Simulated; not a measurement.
# How the atoms of CaC₂ vibrate

CaC₂ (space group R3̄m, No. 166), a = 3.770 Å and c = 11.558 Å. Drawn are three of the zone-centre modes. The arrows give direction and relative size of each atom's displacement. Modes computed with LDA by linear response (a plane-wave cutoff of 420 eV and 9 × 9 × 9 k-points), at the computed lattice constants.

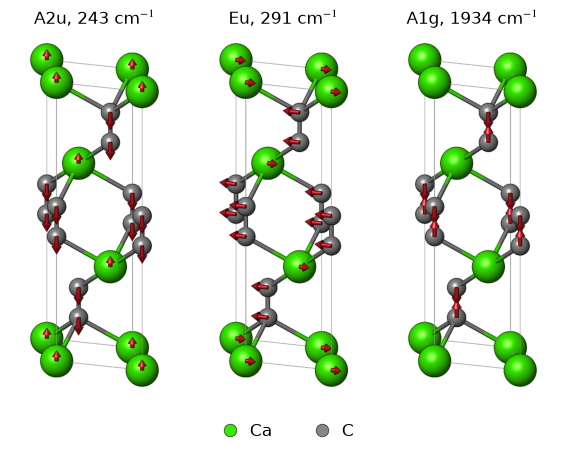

The A2u mode at 243 cm⁻¹: C has 63 % of the kinetic energy. It absorbs infrared light. The Eu mode at 291 cm⁻¹ is twofold, so the motion can also point elsewhere; in it C has 63 % of the kinetic energy. The A1g mode at 1934 cm⁻¹: the Ca atom stays at rest and the C atoms move. It absorbs no infrared light. For polar vibrations these are the transverse frequencies; the longitudinal partner, which the crystal's own electric field lifts, lies higher.

The run says nothing on whether this crystal structure is the stable one.

Run time: 49 s on 2 threads of Arm Neoverse V1, shared host (DFPT phonons, LDA, CaC2, 3 atoms, k-mesh 9×9×9, cutoff 420 eV).
